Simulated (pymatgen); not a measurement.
# Site occupancy in a powder pattern: Ti for Ge in Pt₂Ge

Pt₂Ge (space group P6̄2m, No. 189), a = 6.744 Å and c = 3.541 Å (computed by DFT). Kinematic patterns for neutrons of 1.494 Å, with 50 % of the Ge atoms replaced at random by Ti. Each pattern is scaled to its strongest line.

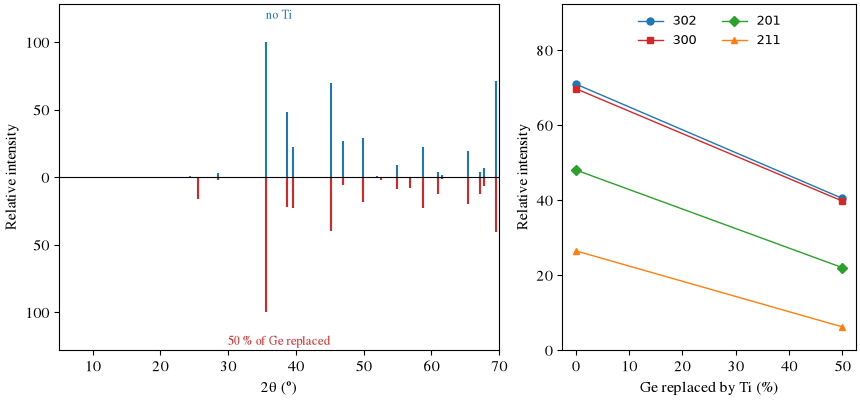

(302) at 69.54° changes most, from 71 % of the strongest line to 40 %. For neutrons Ge has a scattering length of 8.2 fm and Ti one of −3.4 fm, so the site's average goes to 2.4 fm. The cell was kept fixed, so the lines stay where they are; in a real solid solution the lattice constants would change too and shift them. The run says nothing on whether this crystal structure is the stable one.

Run times and hardware (pymatgen, neutron powder pattern, GePt2): 2 runs, 1.9 s each, on 1 thread of Arm Neoverse N1, shared host.
